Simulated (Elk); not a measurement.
# Optical spectrum of TiSe2, level by level

Aim: to see which settings the spectrum of TiSe2 depends on, and what each costs. The cell comes from an older database entry, whose edges can differ from later determinations, mostly by under a per cent.

Program: Elk 11.2.3 (patched build). Level of theory: DFT, LDA, all-electron APW+lo, Dirac cores, scalar-relativistic bands, independent-particle optical response without local fields. Results are calculated unless marked as measured.

### 1. The starting structure

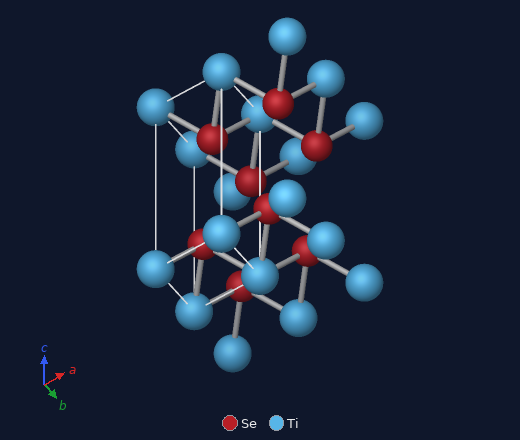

The starting structure, seen from a free direction (selenium red, titanium blue). 2×2×1 cells are drawn. Bonds to atoms that aren't drawn are left out. Some periodic images of atoms are drawn too.

As a file:

```cif
data_structure
_symmetry_space_group_name_H-M 'P 1'
_symmetry_Int_Tables_number 1
_cell_length_a 3.5360
_cell_length_b 3.5360
_cell_length_c 6.0040
_cell_angle_alpha 90.000
_cell_angle_beta 90.000
_cell_angle_gamma 120.000
_cell_volume 65.01
loop_
_atom_site_label
_atom_site_type_symbol
_atom_site_fract_x
_atom_site_fract_y
_atom_site_fract_z
_atom_site_occupancy
Se1 Se 0.66667 0.33333 0.74480 1
Se2 Se 0.33333 0.66667 0.25520 1
Ti3 Ti 0.00000 0.00000 0.00000 1
```

### 2. Ground state

The self-consistent density comes first; it also tells whether there is a gap, which decides the occupations and the need for a Drude term.

This step: DFT, LDA, all-electron APW+lo, Dirac cores, scalar-relativistic bands, ground state (Elk 11.2.3 (patched build)).

elk.in reads:

```
tasks
  0
  120

xctype
  3

nempty
  9

lorbcnd
  .true.

rgkmax
  7.0

swidth
  0.0018375

maxscl
  100

epsengy
  1e-05

sppath
  './'

avec
  6.682071576697 0.000000000000 0.000000000000
  -3.341035788348 5.786843735325 0.000000000000
  0.000000000000 0.000000000000 11.345915652253

atoms
  2
  'Se.in'
  2
  0.666666666667 0.333333333333 0.744800000000   0.000 0.000 0.000
  0.333333333333 0.666666666667 0.255200000000   0.000 0.000 0.000
  'Ti.in'
  1
  0.000000000000 0.000000000000 0.000000000000   0.000 0.000 0.000

ngridk
  9 9 5
```

Launch:

```bash
$ OMP_NUM_THREADS=4 elk
```

Numbers of over 12 decimals in the logs are rounded to 6 here.

Output:

```text
┌─────────────────────────┐
│ Elk code version 11.2.3 │
└─────────────────────────┘

All units are atomic (Hartree, Bohr, etc.)

┌─────────────────────────────────────────────────┐
│ Ground-state run starting from atomic densities │
└─────────────────────────────────────────────────┘

Lattice vectors :
   6.682071577       0.000000000       0.000000000
  -3.341035788       5.786843735       0.000000000
   0.000000000       0.000000000       11.34591565

Reciprocal lattice vectors :
  0.9403049990      0.5428853443      -0.000000000
[...]
valence                     :    44.00000000
 interstitial                :    4.721160805
 muffin-tins (core leakage)
  species : 1 (Se)
[...]
atom 2                    :    32.48457271     (  0.5900195007E-04)
  species : 2 (Ti)
   atom 1                    :    20.30969377     ( -0.3531467421E-05)
 total in muffin-tins        :    85.27883920
 total calculated charge     :    89.99915842
 total charge                :    90.00000000
 error                       :   0.8415809975E-03

┌──────────────────────────────┐
│ Self-consistent loop stopped │
└──────────────────────────────┘

Wrote STATE.OUT
[key lines of the parts left out:]
total energy                :     -5706.3001648395
```

Wall time 15 s (4 threads of Arm Neoverse V1, shared host); peak memory 0.12 GiB.

Read-outs, printed or worked out from the files:

```
total energy           : -5706 Ha
Fermi energy           : 5.159 eV
DOS at the Fermi level : 0.7830 states/eV/cell
```

There are states at the Fermi level within the smearing, so the occupations stay smeared and the carriers get a Drude term.

### 3. Independent particles

With the density converged, the vertical transitions are summed over the zone.

This step: DFT, LDA, all-electron APW+lo, Dirac cores, scalar-relativistic bands, independent-particle optical response without local fields (Elk 11.2.3 (patched build)).

Changes to elk.in since step 2:

```diff
@@ -1,4 +1,10 @@
 tasks
-  0
-  120
+  121
+
+optcomp
+  1 1
+  3 3
+
+intraband
+  .true.
 
@@ -17,9 +23,7 @@
 swidth
-  0.0018375
+  0.0055124
 
-maxscl
-  100
-
-epsengy
-  1e-05
+wplot
+  400 100 0
+  0.0 0.58799
```

Launch:

```bash
$ OMP_NUM_THREADS=4 elk
```

Output:

```text
┌─────────────────────────────────┐
│ Elk code version 11.2.3 started │
└─────────────────────────────────┘

┌────────────────────┐
│ Current task : 121 │
└────────────────────┘
Info(checkmt): changed muffin-tin radius of species 1 (Se) from   2.4000 to   2.3868
Info(checkmt): changed muffin-tin radius of species 2 (Ti) from   2.4000 to   2.3868

Info(dielectric):
 dielectric tensor written to EPSILON_ij.OUT
 optical conductivity written to SIGMA_ij.OUT
 plasma frequency written to PLASMA_ij.OUT
 for components
  i = 1, j = 1
  i = 3, j = 3

┌──────────────────┐
│ Elk code stopped │
└──────────────────┘
```

Wall time 1.8 s (4 threads); peak memory 0.04 GiB.

Numbers from this step:

* Drude plasma energy, first axis: 2.160 eV

The Im ε has structure finer than the step of the table below, so its rows give means over 1 eV, whole bins alone (the curve runs from 0.32 to 16.0 eV). Peaks (eV: height): E ∥ x 1.0: 40.8; E ∥ z 0.7: 9.04, 1.7: 9.11, 3.6: 13.3, 8.1: 6.67.

Sum at mesh points, not converged in k. The Im ε by photon energy; means over each step:

```
photon energy (eV)  E ∥ x  E ∥ z
                 1   30.8   7.08
                 2   11.0   6.71
                 3   9.76   8.80
                 4   10.2   11.7
                 5   6.90   7.93
                 6   3.85   5.28
                 7   2.55   4.05
                 8   4.13   5.80
                 9   4.67   5.05
                10   4.31   3.47
                11   3.07   3.41
                12   2.40   2.43
                13   1.95   2.04
                14   1.56   1.36
                15   1.01  0.803
```

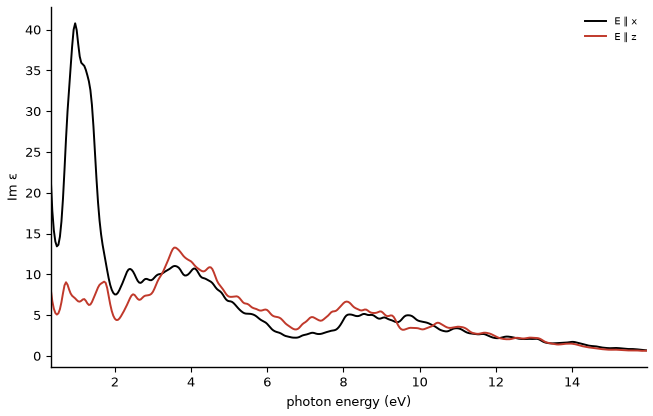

Im ε, plotted against photon energy.

### 4. Ground state with PBE

The potential changes, so the ground state is converged anew from the last density.

This step: DFT, PBE, all-electron APW+lo, Dirac cores, scalar-relativistic bands, ground state (Elk 11.2.3 (patched build)).

Changes to elk.in since step 3:

```diff
@@ -1,13 +1,7 @@
 tasks
-  121
-
-optcomp
-  1 1
-  3 3
-
-intraband
-  .true.
+  1
+  120
 
 xctype
-  3
+  20
 
@@ -23,7 +17,9 @@
 swidth
-  0.0055124
+  0.0018375
 
-wplot
-  400 100 0
-  0.0 0.58799
+maxscl
+  100
+
+epsengy
+  1e-05
```

Launch:

```bash
$ OMP_NUM_THREADS=4 elk
```

Output:

```text
       :     -280.54495305933
 exchange                    :     -213.81786132291
 correlation                 :     -4.303195
 electron entropic           :    -0.23883789933912E-03
 total energy                :     -5712.0784586054

Density of states at Fermi energy :    21.30204154
 (states/Hartree/unit cell)

Estimated indirect band gap :   0.1936499186E-02
 from k-point 36 to k-point 18
Estimated direct band gap   :   0.1418752533E-01
 at k-point 2

Charges :
 core                        :    46.00000000
[...]
valence                     :    44.00000000
 interstitial                :    4.724109349
 muffin-tins (core leakage)
  species : 1 (Se)
[...]
atom 2                    :    32.49495997     (  0.6365815608E-04)
  species : 2 (Ti)
   atom 1                    :    20.28597071     ( -0.2200230576E-06)
 total in muffin-tins        :    85.27589065
 total calculated charge     :    89.99913856
 total charge                :    90.00000000
 error                       :   0.8614388538E-03

┌──────────────────────────────┐
│ Self-consistent loop stopped │
└──────────────────────────────┘

Wrote STATE.OUT
[key lines of the parts left out:]
total energy                :     -5714.4084399750
```

Elapsed: 20 s, on 4 threads; peak memory 0.12 GiB.

Read-outs, printed or worked out from the files:

* total energy: -5714 Ha
* Fermi energy: 5.508 eV
* DOS at the Fermi level: 0.7847 states/eV/cell

### 5. Functional PBE

The cell stays as it is, so only the potential changes with the functional.

This step: DFT, PBE, all-electron APW+lo, Dirac cores, scalar-relativistic bands, independent-particle optical response without local fields (Elk 11.2.3 (patched build)).

Changes to elk.in since step 4:

```diff
@@ -1,4 +1,10 @@
 tasks
-  1
-  120
+  121
+
+optcomp
+  1 1
+  3 3
+
+intraband
+  .true.
 
@@ -17,9 +23,7 @@
 swidth
-  0.0018375
+  0.0055124
 
-maxscl
-  100
-
-epsengy
-  1e-05
+wplot
+  400 100 0
+  0.0 0.58799
```

Launch:

```bash
$ OMP_NUM_THREADS=4 elk
```

Output:

```text
┌─────────────────────────────────┐
│ Elk code version 11.2.3 started │
└─────────────────────────────────┘

Info(readinput): the functional depends on the density's gradient
 muffin-tin radial points multiplied by    2.00000
 (not where nrmtscf is given)

┌────────────────────┐
│ Current task : 121 │
└────────────────────┘
Info(checkmt): changed muffin-tin radius of species 1 (Se) from   2.4000 to   2.3868
Info(checkmt): changed muffin-tin radius of species 2 (Ti) from   2.4000 to   2.3868

Info(dielectric):
 dielectric tensor written to EPSILON_ij.OUT
 optical conductivity written to SIGMA_ij.OUT
 plasma frequency written to PLASMA_ij.OUT
 for components
  i = 1, j = 1
  i = 3, j = 3

┌──────────────────┐
│ Elk code stopped │
└──────────────────┘
```

It took 1.9 s on 4 threads; peak memory 0.04 GiB.

Read-outs, printed or worked out from the files:

```
Drude plasma energy, first axis : 2.073 eV
```

The Im ε, E ∥ x has structure finer than the step of the table below, so its rows give means over 1 eV, whole bins alone (the curve runs from 0.32 to 16.0 eV). Peaks (eV: height): base run 1.0: 40.8; functional PBE 1.0: 37.5.

The runs together, line E ∥ x. The Im ε, E ∥ x by photon energy; means over each step:

```
photon energy (eV)  base run  functional PBE
                 1      30.8            28.2
                 2      11.0            11.1
                 3      9.76            9.62
                 4      10.2            10.2
                 5      6.90            6.91
                 6      3.85            3.82
                 7      2.55            2.39
                 8      4.13            3.86
                 9      4.67            4.80
                10      4.31            4.48
                11      3.07            3.17
                12      2.40            2.47
                13      1.95            2.01
                14      1.56            1.58
                15      1.01            1.03
```

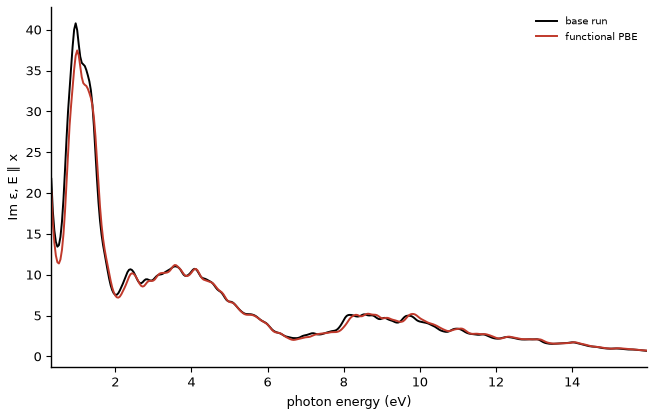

Im ε, E ∥ x against photon energy.

The Drude plasma energy along the first axis goes from 2.16 to 2.07 eV, at 1.3 times the base run's time with the bands' step included (this step alone took 1.9 s, against 1.8 s).

### 6. Ground state with TB-mBJ

This step: DFT, mBJ, all-electron APW+lo, Dirac cores, scalar-relativistic bands, ground state (Elk 11.2.3 (patched build)).

Changes to elk.in since step 5:

```diff
@@ -1,13 +1,10 @@
 tasks
-  121
-
-optcomp
-  1 1
-  3 3
-
-intraband
-  .true.
+  1
+  120
 
 xctype
-  20
+  100 208 12
+
+metagga
+  .true.
 
@@ -23,7 +20,9 @@
 swidth
-  0.0055124
+  0.0018375
 
-wplot
-  400 100 0
-  0.0 0.58799
+maxscl
+  100
+
+epsengy
+  1e-05
```

Launch:

```bash
$ OMP_NUM_THREADS=4 elk
```

Output:

```text
0
 electron entropic           :    -0.23838816908401E-03
 total energy                :     -5490.5969449369

Density of states at Fermi energy :    21.38817225
 (states/Hartree/unit cell)

Estimated indirect band gap :   0.1871821502E-02
 from k-point 36 to k-point 18
Estimated direct band gap   :   0.1311141430E-01
 at k-point 2

Charges :
 core                        :    46.00000000
 valence                     :    44.00000000
 interstitial                :    4.723294376
 muffin-tins (core leakage)
  species : 1 (Se)
[...]
interstitial                :    4.634866766
 muffin-tins (core leakage)
  species : 1 (Se)
[...]
atom 2                    :    32.55391770     (  0.5824195446E-04)
  species : 2 (Ti)
   atom 1                    :    20.25729783     ( -0.2356721929E-07)
 total in muffin-tins        :    85.36513323
 total calculated charge     :    89.99893342
 total charge                :    90.00000000
 error                       :   0.1066580758E-02

Tran-Blaha '09 constant c :    1.231921938

┌──────────────────────────────┐
│ Self-consistent loop stopped │
└──────────────────────────────┘

Wrote STATE.OUT
[key lines of the parts left out:]
total energy                :     -5495.8009824471
```

Wall time 3.2 min (4 threads); peak memory 0.32 GiB.

This step gave:

- Fermi energy: 5.863 eV
- DOS at the Fermi level: 0.6295 states/eV/cell

### 7. Functional TB-mBJ

The TB-mBJ potential is a meta-GGA potential fitted to gaps; it has no energy functional, so it serves for bands and spectra only.

This step: DFT, mBJ, all-electron APW+lo, Dirac cores, scalar-relativistic bands, independent-particle optical response without local fields (Elk 11.2.3 (patched build)).

Changes to elk.in since step 6:

```diff
@@ -1,4 +1,10 @@
 tasks
-  1
-  120
+  121
+
+optcomp
+  1 1
+  3 3
+
+intraband
+  .true.
 
@@ -20,9 +26,7 @@
 swidth
-  0.0018375
+  0.0055124
 
-maxscl
-  100
-
-epsengy
-  1e-05
+wplot
+  400 100 0
+  0.0 0.58799
```

Launch:

```bash
$ OMP_NUM_THREADS=4 elk
```

Output:

```text
┌─────────────────────────────────┐
│ Elk code version 11.2.3 started │
└─────────────────────────────────┘

Info(readinput): parameters set by metagga option
 lmaxi : 2
 gmaxvr :    16.00000000
 nrmtscf :    3.000000000
 msmgmt : 4
 epspot :    1000000.000
 epsengy :   0.1000000000E-05
 rminall :   0.1000000000E-04

┌────────────────────┐
│ Current task : 121 │
└────────────────────┘
Info(checkmt): changed muffin-tin radius of species 1 (Se) from   2.4000 to   2.3868
Info(checkmt): changed muffin-tin radius of species 2 (Ti) from   2.4000 to   2.3868

Info(dielectric):
 dielectric tensor written to EPSILON_ij.OUT
 optical conductivity written to SIGMA_ij.OUT
 plasma frequency written to PLASMA_ij.OUT
 for components
  i = 1, j = 1
  i = 3, j = 3

┌──────────────────┐
│ Elk code stopped │
└──────────────────┘
```

Elapsed: 2 s, on 4 threads; peak memory 0.06 GiB.

Numbers from this step:

* Drude plasma energy, first axis: 1.505 eV

TB-mBJ gaps from this build of Elk lie 0.1 to 0.25 eV off published all-electron values in test cases.

The Im ε, E ∥ x has structure finer than the step of the table below, so its rows give means over 1 eV, whole bins alone (the curve runs from 0.32 to 16.0 eV). Peaks (eV: height): base run 1.0: 40.8; functional TB-mBJ 1.4: 26.9, 3.4: 13.9, 10.2: 5.30.

The runs together, line E ∥ x. Table of Im ε, E ∥ x by photon energy; means over each step:

```
photon energy (eV)  base run  functional TB-mBJ
                 1      30.8               19.3
                 2      11.0               13.5
                 3      9.76               11.8
                 4      10.2               11.1
                 5      6.90               6.29
                 6      3.85               3.30
                 7      2.55               1.58
                 8      4.13               2.23
                 9      4.67               4.39
                10      4.31               4.87
                11      3.07               3.77
                12      2.40               2.79
                13      1.95               2.28
                14      1.56               1.74
                15      1.01               1.26
```

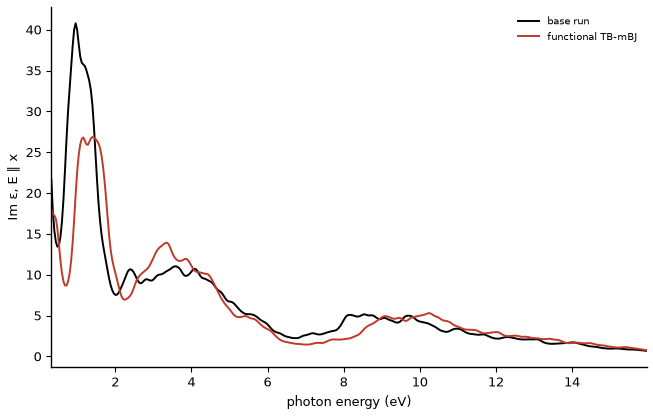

Im ε, E ∥ x, plotted against photon energy.

The Drude plasma energy along the first axis goes from 2.16 to 1.51 eV, at 11 times the base run's time with the bands' step included (this step alone took 2 s, against 1.8 s).

### 8. Ground state with TB-mBJ and spin-orbit coupling

This step: DFT, mBJ, all-electron APW+lo, Dirac cores, scalar-relativistic bands with second-variational spin-orbit coupling, ground state (Elk 11.2.3 (patched build)).

Changes to elk.in since step 7:

```diff
@@ -1,10 +1,4 @@
 tasks
-  121
-
-optcomp
-  1 1
-  3 3
-
-intraband
-  .true.
+  1
+  120
 
@@ -25,8 +19,16 @@
 
+spinorb
+  .true.
+
+cmagz
+  .true.
+
 swidth
-  0.0055124
+  0.0018375
 
-wplot
-  400 100 0
-  0.0 0.58799
+maxscl
+  100
+
+epsengy
+  1e-05
```

Launch:

```bash
$ OMP_NUM_THREADS=4 elk
```

Output:

```text
(target) :   0.4381508401E-01 (   1000000.000    )
Absolute change in total energy (target)   :   0.4050842563E-04 (  0.1000000000E-04)

[... 0 loops left out ...]

┌─────────────────┐
│ Loop number : 3 │
└─────────────────┘

Energies :
 Fermi                       :     0.215340
 sum of occupied eigenvalues :     -3323.2469050404
 electron kinetic            :      5845.5078422266
 core electron kinetic       :      5363.8078860162
 Coulomb                     :     -11341.309319066
 Coulomb potential           :     -8872.9915753495
[...]
total calculated charge     :    89.99893364
 total charge                :    90.00000000
 error                       :   0.1066359542E-02

Moments :
 interstitial                :   0.4357524238E-23
 muffin-tins
  species : 1 (Se)
   atom 1                    :   0.8319783012E-27
   atom 2                    :   0.8319783012E-27
  species : 2 (Ti)
   atom 1                    :   0.1083228680E-23
 total in muffin-tins        :   0.1084892637E-23
 total moment                :   0.5442416875E-23

Tran-Blaha '09 constant c :    1.231899343

┌──────────────────────────────┐
│ Self-consistent loop stopped │
└──────────────────────────────┘

Wrote STATE.OUT
[key lines of the parts left out:]
total energy                :     -5495.8016286556
```

Run time: 1.8 min. Hardware: 4 threads; peak memory 0.88 GiB; 6.8 min of CPU time.

Numbers from this step:

- Fermi energy: 5.860 eV
- DOS at the Fermi level: 0.5641 states/eV/cell
- total moment: 5.44e-24 μB

(Part 1 of 2 ends here.)

[Machine, clock and banner lines and Python warnings are left out of the logs.]

[Logs are printed without paths, hosts, clocks, repeated set-up lines and the standing remarks that a program may print on its own settings, such as how far it seeks lower states.]

[Hosts, paths, dates, database ids (printed as entryN), source tags and the programs' standing remarks are cut or masked in the printed files.]
